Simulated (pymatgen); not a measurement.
# Sr₂CaMoO₆ seen with X-rays and with neutrons

Sr₂CaMoO₆ (space group Fm3̄m, No. 225); a = 8.354 Å (computed by DFT). The two patterns below are simulations from the same structure, for Cu Kα radiation (1.5418 Å) and neutrons of 1.5402 Å (without magnetic scattering). The axis d doesn’t depend on the wavelength, so lines of the same planes stand at the same place.

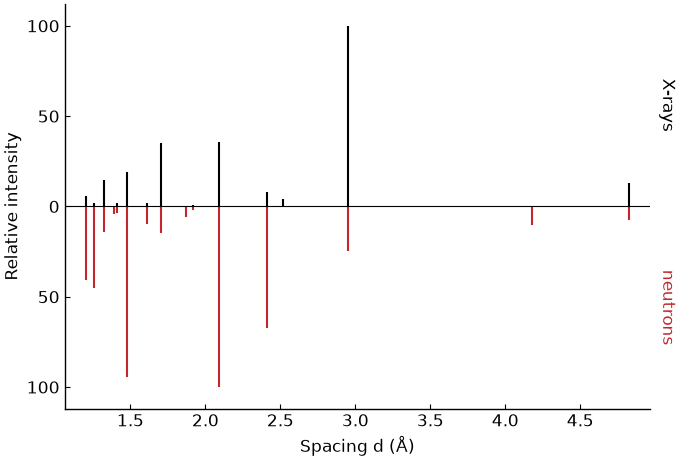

In the range that both cover, (220) (d = 2.953 Å) is the strongest line with X-rays and (400) (d = 2.088 Å) with neutrons. (440) goes from 19 % with X-rays to 95 % with neutrons. (220) goes from 100 % with X-rays to 25 % with neutrons. X-rays scatter from electrons, so Mo with 42 of them outweighs O with 8, and the atoms' scattering falls off towards small d. Neutrons scatter from nuclei, without such a fall-off, and with scattering lengths that have nothing to do with the number of electrons: 6.7 fm for Mo, 7.0 fm for Sr, 4.7 fm for Ca and 5.8 fm for O. The X-ray pattern was computed with B factors of 0.7 to 1.1 Å², the neutron pattern with B factors of 0.5 to 1.1 Å². Both patterns are scaled to their strongest line in the range shown; lines under about 0.5 % are missing. The run says nothing on whether this crystal structure is the stable one.

What the underlying runs cost (pymatgen, Sr2CaMoO6), all on 1 thread of Arm Neoverse V2, shared host:

| run | wall time |
| --- | --- |
| X-ray powder pattern | 1.6 s |
| neutron powder pattern | 1.6 s |
